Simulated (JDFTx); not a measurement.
# BaS: band-structure run

BaS (Fm-3m, 2 atoms in the cell), computed with Kohn-Sham DFT of a periodic cell, PBEsol, PseudoDojo-SR-PBEsol-0.4.1-standard, no spin polarisation (JDFTx 1.7.0 (patched build)).

The structure derives from an entry of the Crystallography Open Database.

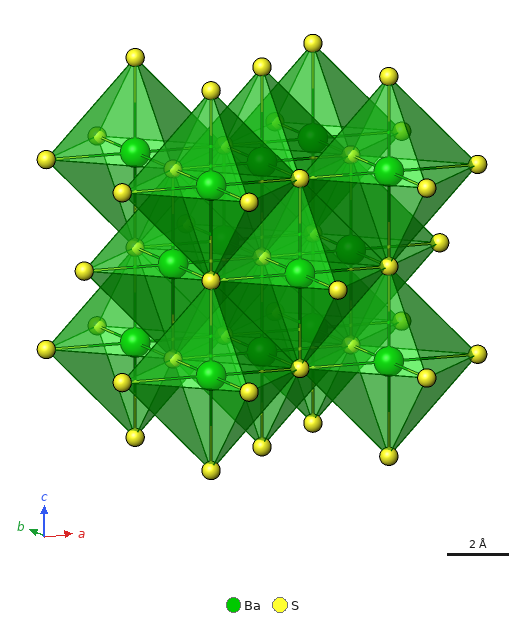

Figure 1. The input geometry (polyhedral view of the cell 4 times as large as that of the calculation, set on its symmetry axes, seen slightly off an axis; polyhedra are completed across the faces of the cell). An atom can appear more than once, as a periodic image.

### The input
```
lattice \
    0.0000000000     6.0353128105     6.0353128105 \
    6.0353128105     0.0000000000     6.0353128105 \
    6.0353128105     6.0353128105     0.0000000000
coords-type Cartesian
ion Ba     0.0000000000     0.0000000000     0.0000000000 1
ion S      6.0353128105     6.0353128105     6.0353128105 1

ion-species pseudo/Ba.upf
ion-species pseudo/S.upf
elec-cutoff 26 208
elec-ex-corr gga-PBEsol
elec-smearing Fermi 0.0018374661
elec-n-bands 14
electronic-minimize nIterations 30 energyDiffThreshold 1e-06
davidson-band-ratio 1.3
forces-output-coords Cartesian
include path.kpoints
symmetries none
fix-electron-density run.$VAR

dump-name bands.$VAR
dump End Ecomponents EigStats BandEigs Kpoints Forces
```

### File path.kpoints
```
kpoint +0.0000000000 +0.0000000000 +0.0000000000 0.020000000000
kpoint +0.0714285714 +0.0000000000 +0.0714285714 0.020000000000
kpoint +0.1428571429 +0.0000000000 +0.1428571429 0.020000000000
kpoint +0.2142857143 +0.0000000000 +0.2142857143 0.020000000000
kpoint +0.2857142857 +0.0000000000 +0.2857142857 0.020000000000
kpoint +0.3571428571 +0.0000000000 +0.3571428571 0.020000000000
kpoint +0.4285714286 +0.0000000000 +0.4285714286 0.020000000000
kpoint +0.5000000000 +0.0000000000 +0.5000000000 0.020000000000
kpoint +0.5000000000 +0.0833333333 +0.5833333333 0.020000000000
kpoint +0.5000000000 +0.1666666667 +0.6666666667 0.020000000000
kpoint +0.5000000000 +0.2500000000 +0.7500000000 0.020000000000
kpoint +0.4375000000 +0.3125000000 +0.7500000000 0.020000000000
kpoint +0.3750000000 +0.3750000000 +0.7500000000 0.020000000000
kpoint +0.3281250000 +0.3281250000 +0.6562500000 0.020000000000
kpoint +0.2812500000 +0.2812500000 +0.5625000000 0.020000000000
kpoint +0.2343750000 +0.2343750000 +0.4687500000 0.020000000000
kpoint +0.1875000000 +0.1875000000 +0.3750000000 0.020000000000
kpoint +0.1406250000 +0.1406250000 +0.2812500000 0.020000000000
kpoint +0.0937500000 +0.0937500000 +0.1875000000 0.020000000000
kpoint +0.0468750000 +0.0468750000 +0.0937500000 0.020000000000
kpoint +0.0000000000 +0.0000000000 +0.0000000000 0.020000000000
kpoint +0.0833333333 +0.0833333333 +0.0833333333 0.020000000000
kpoint +0.1666666667 +0.1666666667 +0.1666666667 0.020000000000
kpoint +0.2500000000 +0.2500000000 +0.2500000000 0.020000000000
kpoint +0.3333333333 +0.3333333333 +0.3333333333 0.020000000000
kpoint +0.4166666667 +0.4166666667 +0.4166666667 0.020000000000
kpoint +0.5000000000 +0.5000000000 +0.5000000000 0.020000000000
kpoint +0.5250000000 +0.4500000000 +0.5250000000 0.020000000000
kpoint +0.5500000000 +0.4000000000 +0.5500000000 0.020000000000
kpoint +0.5750000000 +0.3500000000 +0.5750000000 0.020000000000
kpoint +0.6000000000 +0.3000000000 +0.6000000000 0.020000000000
kpoint +0.6250000000 +0.2500000000 +0.6250000000 0.020000000000
kpoint +0.5625000000 +0.2500000000 +0.6875000000 0.020000000000
kpoint +0.5000000000 +0.2500000000 +0.7500000000 0.020000000000
kpoint +0.5000000000 +0.2916666667 +0.7083333333 0.020000000000
kpoint +0.5000000000 +0.3333333333 +0.6666666667 0.020000000000
kpoint +0.5000000000 +0.3750000000 +0.6250000000 0.020000000000
kpoint +0.5000000000 +0.4166666667 +0.5833333333 0.020000000000
kpoint +0.5000000000 +0.4583333333 +0.5416666667 0.020000000000
kpoint +0.5000000000 +0.5000000000 +0.5000000000 0.020000000000
kpoint +0.4791666667 +0.4791666667 +0.5416666667 0.020000000000
kpoint +0.4583333333 +0.4583333333 +0.5833333333 0.020000000000
kpoint +0.4375000000 +0.4375000000 +0.6250000000 0.020000000000
kpoint +0.4166666667 +0.4166666667 +0.6666666667 0.020000000000
kpoint +0.3958333333 +0.3958333333 +0.7083333333 0.020000000000
kpoint +0.3750000000 +0.3750000000 +0.7500000000 0.020000000000
kpoint +0.6250000000 +0.2500000000 +0.6250000000 0.020000000000
kpoint +0.5833333333 +0.1666666667 +0.5833333333 0.020000000000
kpoint +0.5416666667 +0.0833333333 +0.5416666667 0.020000000000
kpoint +0.5000000000 +0.0000000000 +0.5000000000 0.020000000000
```

Machine: 1 thread of Arm Neoverse N1, 24 GiB of memory available, shared host.

Run as:
```bash
jdftx -c 1 -i bands.in -o bands.out
```

### Output
```
*************** JDFTx 1.7.0 (patched build) ***************

Input parsed successfully to the following command list (including defaults):
[... the input with its defaults ...]

---------- Initializing the Grid ----------
R =
[            0      6.03531      6.03531  ]
[      6.03531            0      6.03531  ]
[      6.03531      6.03531            0  ]
unit cell volume = 439.673
G =
[  -0.520535   0.520535   0.520535  ]
[   0.520535  -0.520535   0.520535  ]
[   0.520535   0.520535  -0.520535  ]
Minimum fftbox size, Smin = [  56  56  56  ]
Chosen fftbox size, S = [  56  56  56  ]

---------- Initializing tighter grid for wavefunction operations ----------
R =
[            0      6.03531      6.03531  ]
[      6.03531            0      6.03531  ]
[      6.03531      6.03531            0  ]
unit cell volume = 439.673
G =
[  -0.520535   0.520535   0.520535  ]
[   0.520535  -0.520535   0.520535  ]
[   0.520535   0.520535  -0.520535  ]
Minimum fftbox size, Smin = [  40  40  40  ]
Chosen fftbox size, S = [  40  40  40  ]

---------- Exchange Correlation functional ----------
Initalized PBEsol GGA exchange.
Initalized PBEsol GGA correlation.

---------- Setting up pseudopotentials ----------
Width of ionic core gaussian charges (only for fluid interactions / plotting) set to 0

Reading pseudopotential file 'pseudo/Ba.upf':
  'Ba' pseudopotential, 'PBESOL' functional
  Generated using ONCVPSP code by D. R. Hamann
  10 valence electrons, 3 orbitals, 6 projectors, 1001 radial grid points, with lMax = 2
    5S    l: 0   occupation:  2.0   eigenvalue: -1.238581
    5P    l: 1   occupation:  6.0   eigenvalue: -0.688736
    6S    l: 0   occupation:  2.0   eigenvalue: -0.119319
  Core radius for overlap checks: 2.08 bohrs.

Reading pseudopotential file 'pseudo/S.upf':
  'S' pseudopotential, 'PBESOL' functional
  Generated using ONCVPSP code by D. R. Hamann
  6 valence electrons, 2 orbitals, 6 projectors, 1001 radial grid points, with lMax = 2
    3S    l: 0   occupation:  2.0   eigenvalue: -0.631879
    3P    l: 1   occupation:  4.0   eigenvalue: -0.256451
  Core radius for overlap checks: 1.58 bohrs.

Initialized 2 species with 2 total atoms.

Folded 50 k-points by 1x1x1 to 50 k-points.

---------- Setting up k-points, bands, fillings ----------
No reducable k-points.
Computing the number of bands and number of electrons
Calculating initial fillings.
nElectrons:  16.000000   nBands: 14   nStates: 50

----- Setting up reduced wavefunction bases (one per k-point) -----
average nbasis = 2781.040 , ideal nbasis = 2784.091

---------- Setting up ewald sum ----------
Optimum gaussian width for ewald sums = 2.741135 bohr.
Real space sum over 1331 unit cells with max indices [  5  5  5  ]
Reciprocal space sum over 2197 terms with max indices [  6  6  6  ]

---------- Allocating electronic variables ----------
Reading n from file 'run.n' ... done
Initializing wave functions:  linear combination of atomic orbitals
Note: number of bands (14) exceeds available atomic orbitals (9)

----------- Band structure minimization -------------
Minimization will be done independently for each quantum number.

---- Minimization of quantum number:     0  [ +0.0000000 +0.0000000 +0.0000000 ]  0.040000000 ----
BandDavidson: Iter:   0  Eband: +0.123656753180147
BandDavidson: Iter:   1  Eband: +0.076828500745158  dEband: -4.682825e-02
BandDavidson: Iter:   2  Eband: +0.058364977878574  dEband: -1.846352e-02
BandDavidson: Iter:   3  Eband: +0.053949936681435  dEband: -4.415041e-03
[... 749 lines of inner loops ...]
BandDavidson: Iter:  11  Eband: +0.068274830484561  dEband: -1.718570e-06
BandDavidson: Iter:  12  Eband: +0.068274025693755  dEband: -8.047908e-07
BandDavidson: Converged (dEband<1.000000e-06)
	FillingsUpdate:  mu: +0.250785492  nElectrons: 16.000000

Dumping 'bands.eigStats' ...
	eMin: -0.743963 at state 20 ( [ +0.000000 +0.000000 +0.000000 ] spin 0 )
	HOMO: +0.212370 at state 0 ( [ +0.000000 +0.000000 +0.000000 ] spin 0 )
	mu  : +0.250785
	LUMO: +0.286683 at state 49 ( [ +0.500000 +0.000000 +0.500000 ] spin 0 )
	eMax: +0.561209 at state 33 ( [ +0.500000 +0.250000 -0.250000 ] spin 0 )
	HOMO-LUMO gap: +0.074314
	Optical gap  : +0.079086 at state 49 ( [ +0.500000 +0.000000 +0.500000 ] spin 0 )
Done!
```

### Results in brief

- outcome: converged
- space group (tolerance 0.01 Å): Fm-3m (225)
- electrons treated: 16
- gap on the band path: 2.02 eV
- wall time: 47 s
- peak memory: 0.09 GiB
